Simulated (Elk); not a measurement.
# CdF₂: which peaks come from the k-mesh?

CdF₂, cubic, space group Fm3̄m (No. 225), a = 5.388 Å. Two runs with PBE in Elk differ in the mesh of k-points alone. The plot shows ε₂, with Lorentzian lines of 0.30 eV full width.

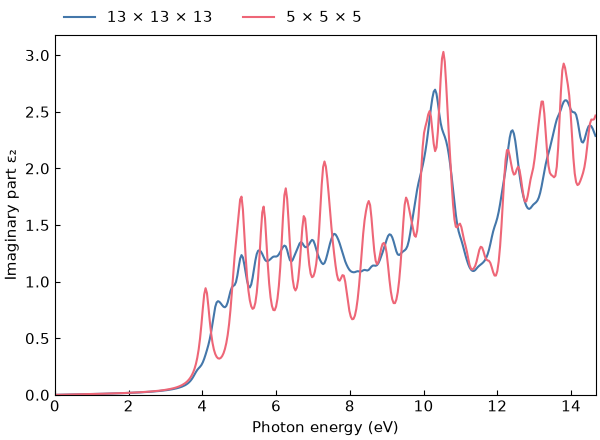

The two curves differ by up to 30 % of the tallest peak. The coarse mesh has peaks at 4.1, 7.3 and 8.5 eV where the fine one gives less than two thirds of the height. With few points each transition shows as a line of its own, so such peaks belong largely to the sampling, not to the crystal. The dielectric constant ε∞ is less sensitive: 2.81 on the coarse mesh and 2.80 on the fine one.

Unless a measurement is named, the values are calculated.

Measured cost of this study's runs, whether or not they are used above (Elk, PBE, LAPW, CdF2, 3 atoms), all on 4 threads of Arm Neoverse V2, shared host:

| run | k-mesh | wall time |
| --- | --- | --- |
| SCF | 5×5×5 | 5.1 s |
| independent-particle spectrum | 5×5×5 | 0.51 s |
| SCF | 13×13×13 | 12 s |
| independent-particle spectrum | 13×13×13 | 4.5 s |

Each time is that of one step. Some steps read the files of earlier runs, which need not all be listed here.
